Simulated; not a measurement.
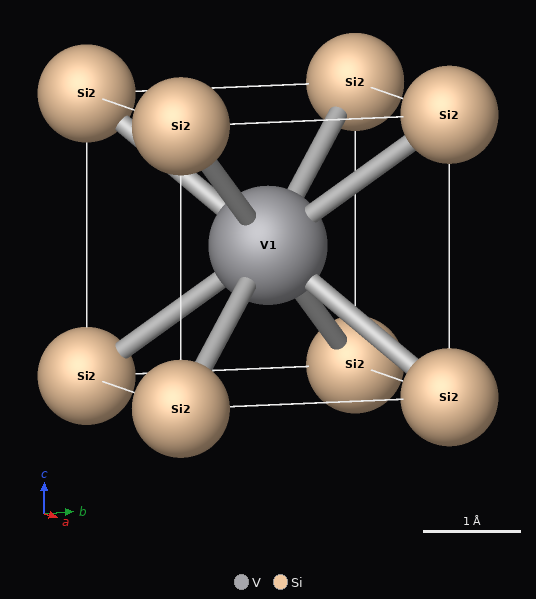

**Figure 1.** The input geometry (ball-and-stick view of the cell of the calculation, seen slightly off an axis; atoms are numbered from 1 in the order of the input). An atom can appear more than once, as a periodic image.

## Geometry relaxation, with input and output: VSi

- system: VSi (Pm-3m, 2 atoms in the cell)
- method: DFT r2SCAN, scalar-relativistic, plane waves, PAW, no spin polarisation

The structure was made by swapping elements on the sites of another compound; it need not be a known phase. It belongs to a series of runs on one base structure; here: Ru -> Si on all its sites, cell and atoms relaxed. Figures and captions count atoms from 1; the log counts them from 0 in places.

**The input**
```yaml
crystal:
  lattice:
    - [2.950509691, 0.0, 0.0]
    - [0.0, 2.950509691, 0.0]
    - [0.0, 0.0, 2.950509691]
  atoms:
    - { symbol: V, position: [0.5, 0.5, 0.5] }
    - { symbol: Si, position: [0.0, 0.0, 0.0] }
basis:
  ecutwfc: 500
kpoints:
  mp_grid: { grid: [14, 14, 14] }
hamiltonian:
  xc: r2scan
scf:
  occupations: { method: gaussian, width: 0.1 }
output:
  forces: true
  stress: true
  eigenvalues: true
relax:
  adjacent_minimum: "off"
  f_tol: 0.01
  max_steps: 60
  cell: { stress_tol: 0.1 }
```

Hardware: 1 thread of Arm Neoverse V1, 24 GiB of memory available, shared host.

Command:
```bash
dft run input.yaml --threads 1 --pin off --max-ram 2560MiB --backend cpu --events-out ev --progress --plain --runs-dir out
```

**The program's output**
```
Engine: dft, aarch64-unknown-linux-gnu
Pseudopotentials: kind: paw
Pseudopotential: V, paw, valence charge 13, recommended cutoff 500 eV (meta_gga), V.paw
Pseudopotential: Si, paw, valence charge 4, recommended cutoff 500 eV (meta_gga), Si.paw
Functional definition: r2SCAN
  parameter k0 = 0.174
  parameter k1 = 0.065
  parameter a1 = 4.9479
  exchange = r2scan_x(k0 = k0, k1 = k1, a1 = a1)
  correlation = r2scan_c
Crystal: 2 atoms, lattice volume = 25.686 Å³
Basis set: ecut = 500 eV, 619 PW (Γ), exchange–correlation on 96×96×96 points (64 copies of the dense FFT grid, shifted against one another)
Bands: 13, of which v1, the nominal top of the filled ones, is band 9 counted from 1 (8 counted from 0)
Symmetry: 48 space group operations
Space group: Pm-3m (ITA 221), of the structure as read, at distance tolerance 3.0e-5 Å
k-points: 120 of 2744
Non-local potential: V, projectors of the file, l = 0: 3, l = 1: 2, l = 2: 3, l = 3: 1
Non-local potential: Si, projectors of the file, l = 0: 2, l = 1: 2, l = 2: 2
PAW form: soft (Blöchl's): semilocal exchange-correlation on the pseudo side does not see the compensation charge
PAW frozen core: V, regenerated for the run's functional (the file was generated under x = pbe(κ = 0.804, μ = 0.2195149727645171), c = pbe(β = 0.06672455060314922))
PAW frozen core: Si, regenerated for the run's functional (the file was generated under x = pbe(κ = 0.804, μ = 0.2195149727645171), c = pbe(β = 0.06672455060314922))
PAW one-centre angular grid: V, 590 points (default); XC on 160 Gauss nodes
PAW one-centre angular grid: Si, 302 points (default); XC on 160 Gauss nodes
Initial density: superposition of atomic densities (neutral atoms: chi_scale 0, normalization atom), corrected by the library's trained network
Initial wavefunctions: pseudopotential atomic-orbital guess
Functional: x = r2scan, c = r2scan; τ floored in thin density (d = 2e-4 eV/Å³)
SCF iter   1: F=—  HF=-3556.247630 eV  |F-HF|=—  |Δ(HF+E_count)|=         —  Δρ=1.30e-2  dr2=3.13e-2  dr2_τ=2.83e-2  ethr=1.77e-3  ⟨swp⟩=4.8  Hψ=8087  notcnv=0
preconditioner: auto → none  [metal: Δε(μ)=0.036 eV  Ē_g=7.203 eV  σ=0.100 eV  W_gap=0.20  n_scr=6 (ndim 8)  ℏωp=22.0 eV  f_vac=0.000  D(μ)=2.19/eV (n_scr^D=26)  sad-step TF]
SCF iter   2: F=—  HF=-3556.283857 eV  |F-HF|=—  |Δ(HF+E_count)|=   3.62e-2  Δρ=4.92e-3  dr2=7.65e-3  dr2_τ=4.05e-4  ethr=1.84e-4  ⟨swp⟩=2.0  Hψ=3852  notcnv=0  defer=29
SCF iter   3: F=—  HF=-3556.283261 eV  |F-HF|=—  |Δ(HF+E_count)|=   5.96e-4  Δρ=2.55e-3  dr2=1.24e-3  dr2_τ=6.74e-5  ethr=4.50e-5  ⟨swp⟩=2.3  Hψ=2285  notcnv=0  defer=29
SCF iter   4: F=—  HF=-3556.283348 eV  |F-HF|=—  |Δ(HF+E_count)|=   8.71e-5  Δρ=7.59e-4  dr2=1.23e-4  dr2_τ=1.22e-5  ethr=7.31e-6  ⟨swp⟩=2.5  Hψ=2217  notcnv=0  defer=29
SCF iter   5: F=—  HF=-3556.283384 eV  |F-HF|=—  |Δ(HF+E_count)|=   3.56e-5  Δρ=2.53e-4  dr2=1.29e-5  dr2_τ=9.08e-7  ethr=7.23e-7  ⟨swp⟩=1.6  Hψ=1835  notcnv=0  defer=29
SCF iter   6: F=—  HF=-3556.283396 eV  |F-HF|=—  |Δ(HF+E_count)|=   1.27e-5  Δρ=3.25e-5  dr2=1.52e-7  dr2_τ=1.19e-8  ethr=7.57e-8  ⟨swp⟩=2.3  Hψ=2045  notcnv=0  defer=29
SCF iter   7: F=-3556.283396 eV  HF=-3556.283396 eV  |F-HF|=2.96e-10  |Δ(HF+E_count)|=   1.12e-7  Δρ=4.28e-6  dr2=2.64e-9  dr2_τ=1.99e-10  ethr=5.88e-10  ⟨swp⟩=5.4  Hψ=6231  notcnv=0
SCF 1 converged in 7 iterations: F = -3556.283396 eV  dr2 = 2.64e-9
  greatest PAW one-centre occupation: 1.001 electrons in one spin orbital (limit 2), on the V atom at site 0 (counted from 0), in its partial waves of l = 1
relax step   1: F+E_penalty+E_count = -3556.28339647 eV  Δ(F+E_penalty+E_count) = +0.000e0 eV  max|allowed force component| = 6.101e-29 eV/Å  Δτ_max = 0.0000 Å  P = +0.006 GPa  Ω = 25.686 Å³  (7 SCF iters, dr2 threshold 1.00e-7 eV, accepted)
Initial density: handed on by an earlier stage of this run
Initial wavefunctions: pseudopotential atomic-orbital guess (no wavefunctions were taken with the density)
iter 1 solved again at ethr=1.06e-7 eV; its pass at ethr=3.10e-3 eV (dr2=1.81e-5 eV) is discarded
SCF iter   1: F=—  HF=-3556.283394 eV  |F-HF|=—  |Δ(HF+E_count)|=         —  Δρ=4.22e-6  dr2=2.49e-9  dr2_τ=1.97e-10  ethr=1.06e-7  ⟨swp⟩=3.0  Hψ=12154  notcnv=0
eigensolver tolerance schedule: the retry pair's looser diagonalisation over-reported the residual by 7256.13 of it (diagonalisation noise at 0.33 of the residual, at the tolerance the schedule requests for it); recorded, not acted on — ethr = c·dr2/N_el stays at c = 1.0e-1
preconditioner: auto → none  [metal: Δε(μ)=0.037 eV  Ē_g=7.141 eV  σ=0.100 eV  W_gap=0.20  n_scr=6 (ndim 8)  ℏωp=22.0 eV  f_vac=0.000  D(μ)=2.32/eV (n_scr^D=26)]
SCF iter   2: F=—  HF=-3556.283396 eV  |F-HF|=—  |Δ(HF+E_count)|=   2.13e-6  Δρ=3.54e-6  dr2=2.95e-9  dr2_τ=1.46e-10  ethr=1.47e-11  ⟨swp⟩=2.1  Hψ=2605  notcnv=0
SCF iter   3: F=—  HF=-3556.283396 eV  |F-HF|=—  |Δ(HF+E_count)|=  2.39e-10  Δρ=1.93e-6  dr2=6.58e-10  dr2_τ=4.02e-11  ethr=1.47e-11  ⟨swp⟩=2.6  Hψ=2336  notcnv=0
SCF iter   4: F=-3556.283396 eV  HF=-3556.283396 eV  |F-HF|=6.37e-12  |Δ(HF+E_count)|=  1.11e-10  Δρ=6.23e-7  dr2=5.01e-11  dr2_τ=3.53e-12  ethr=1.00e-12  ⟨swp⟩=3.0  Hψ=5223  notcnv=0
SCF 2 converged in 4 iterations: F = -3556.283396 eV  dr2 = 5.01e-11
relax step   2: F+E_penalty+E_count = -3556.28339648 eV  Δ(F+E_penalty+E_count) = -1.242e-9 eV  max|allowed force component| = 1.085e-28 eV/Å  Δτ_max = 0.0000 Å  P = +0.006 GPa  Ω = 25.686 Å³  stress off target by 6.12e-3 GPa  SCF on the basis re-selected at this cell (its energy is not comparable with the rows above)  (4 SCF iters)
```

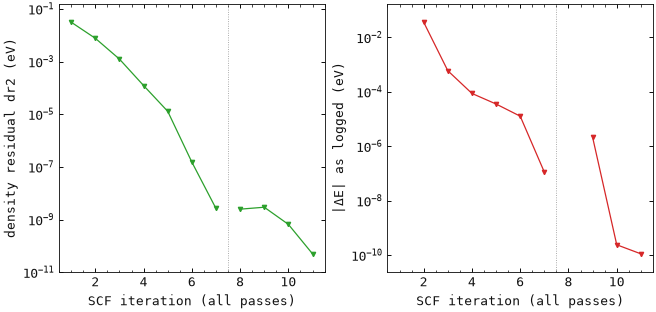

**Figure 2.** Convergence of the self-consistent field: density residual dr2 and size of the energy change against the SCF iteration. The dotted lines part the SCF passes of the relaxation: geometry steps, rejected trials and re-solves on a re-selected basis. The passes take 7 and 4 iterations.

```
basis re-selected at this cell: Δ(F+E_penalty+E_count) = -1.242e-9 eV, ΔP = -0.000 GPa vs the last step (what re-selecting the basis moved, of the pressure what is left beyond the Pulay correction that the steps carried, after the strain that the cell walked since its last selection, with what the two solves' SCF thresholds leave and, on support functions, any second-order correction that the steps lacked; it is no measure of the basis error at this ecutwfc). This SCF's stress stands 6.12e-3 GPa from its target on what of the cell is left free (relax.cell.stress_tol is 1.00e-1 GPa) and its largest allowed force component is 1.08e-28 eV/Å (relax.f_tol is 1.00e-2 eV/Å): within both
SCF converged after 4 iterations
Free energy (F): -3556.283396 eV
Harris-Foulkes:  -3556.283396 eV  (|F-HF|=6.37e-12)
Internal energy: -3556.271804 eV  (E = F + TS)
E sigma→0 (E₀):  -3556.277600 eV
Entropy (-TS):   -0.011592 eV (-5.796 meV/atom)
Fermi energy:    14.979738 eV
--- Per-component energies (eV) ---
  E_band       = -149.947871
  E_kinetic    = 381.531400
  E_local      = -1142.557147  (includes V_loc(G=0)·N_el)
  E_nonlocal   = -20.148993
  E_hartree    = 531.456389
  E_xc         = -179.969372
  E_vxc        = -237.200399  (∫ρ·V_xc dr)
  E_paw        = -1641.867315  (= ΣΔE_a)
  E_vpaw       = -209.083283  (= ΣTr[D̂ρ^β])
  E_aug_tail   = 0.000192  (compensation charges beyond the density's cutoff)
  E_vtau       = 14.597350  (kinetic-family band-sum trace: ∫τ·v_τ [+ j·A + Jᵃ·Aᵃ] dr)
  E_ewald      = -1484.374745
  E_core_change = -0.342214  (= ΣΔE_core)
  E_smearing   = -0.011592  (= −TS)
  E_closure    = 0.000000  (closes the sum)
  Σ components = -3556.283396   (vs F -3556.283396, Δ=0.00e0)
--- Forces (eV/Å), atoms counted from 1 ---
  atom   1  V      0.00000000    -0.00000000    -0.00000000
  atom   2  Si    -0.00000000     0.00000000     0.00000000
  max |Σ_I F_I| component: 2.04e-28 eV/Å
--- Stress (GPa, compression-positive) ---
        0.006116       0.000000       0.000000
        0.000000       0.006116       0.000000
        0.000000       0.000000       0.006116
  P = ⅓ Tr σ = 0.0061 GPa (0.061 kbar)
--- Band table (eV; the first three rows and the last of 120) ---
  k-point 0: bands = ["-51.5231", "-24.1643", "-24.1643", "-24.1643", "2.0407", "12.6167", "12.6167", "16.5303", "16.5303", "16.5303", "18.2429", "18.2429", "18.2429"]
  k-point 1: bands = ["-51.5220", "-24.1760", "-24.1633", "-24.1633", "2.1365", "12.5163", "12.6644", "16.2623", "16.2623", "16.5430", "17.9387", "18.5788", "18.5788"]
  k-point 2: bands = ["-51.5190", "-24.2088", "-24.1603", "-24.1603", "2.4208", "12.1478", "12.8026", "15.7535", "15.7535", "16.5790", "17.3952", "19.2950", "19.2950"]
  k-point 119: bands = ["-51.4599", "-24.3308", "-24.3308", "-24.3308", "9.8701", "9.8701", "9.8701", "12.4924", "17.6656", "17.6656", "17.8847", "17.8847", "17.8847"]
--- Relaxed structure (1 steps of the walk, 1 accepted, 1 SCFs on fresh bases) ---
  F+E_penalty+E_count = -3556.28339648 eV   max|allowed force component| = 1.085e-28 eV/Å   (the final SCF, on the basis selected at the relaxed cell)
  cell:  # Å, volume = 25.6857 Å³
    - [2.950509691, 0.0, 0.0]
    - [0.0, 2.950509691, 0.0]
    - [0.0, 0.0, 2.950509691]
  atoms:
    - { symbol: V, position: [0.49999999999999994, 0.49999999999999994, 0.49999999999999994] }
    - { symbol: Si, position: [0.0, 0.0, 0.0] }
```

**Trajectory as extended XYZ (Å, eV, eV/Å), 2 frames, from step=1 to step=2**
```
2
Lattice="2.9505 0.0000 0.0000 0.0000 2.9505 0.0000 0.0000 0.0000 2.9505" Properties=species:S:1:pos:R:3:forces:R:3 step=1 energy=-3556.28340 pressure_GPa=0.01
V     1.4753    1.4753    1.4753    0.0000   0.0000   0.0000
Si    0.0000    0.0000    0.0000    0.0000   0.0000   0.0000
2
Lattice="2.9505 0.0000 0.0000 0.0000 2.9505 0.0000 0.0000 0.0000 2.9505" Properties=species:S:1:pos:R:3:forces:R:3 step=2 energy=-3556.28340 pressure_GPa=0.01
V     1.4753    1.4753    1.4753    0.0000   0.0000   0.0000
Si    0.0000    0.0000    0.0000    0.0000   0.0000   0.0000
```

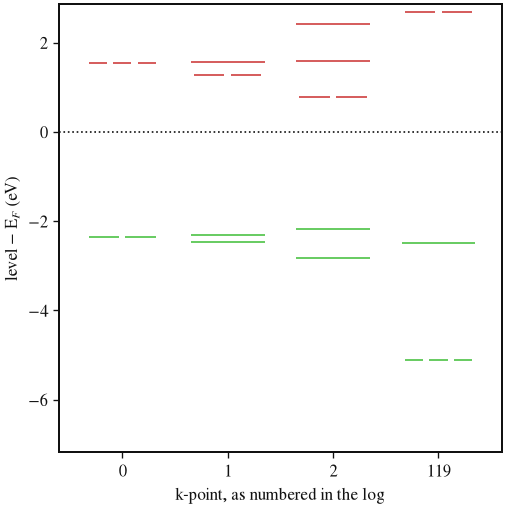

**Figure 3.** Kohn–Sham levels near the Fermi level (dotted) at the few k-points that the log prints; levels within 0.02 eV of each other stand side by side. The system is metallic on the full mesh.

**Summary**

| quantity | value |
| --- | --- |
| outcome | converged |
| space group (tolerance 0.01 Å) | Pm-3m (221) |
| electrons treated | 17 |
| free energy | −3556.2834 eV |
| Fermi energy | 14.980 eV |
| gap on the k-point mesh | none (metallic) |
| pressure | 0.01 GPa |
| final volume | 25.69 Å³ |
| largest force (length of the vector) at the end | under 0.001 eV/Å |
| final cell | a = 2.951 Å, b = 2.951 Å, c = 2.951 Å, α = 90.00°, β = 90.00°, γ = 90.00° |
| wall time | 14 s |
| peak memory | 0.41 GiB |

The run has no spin polarisation, so a magnetic state may lie lower.
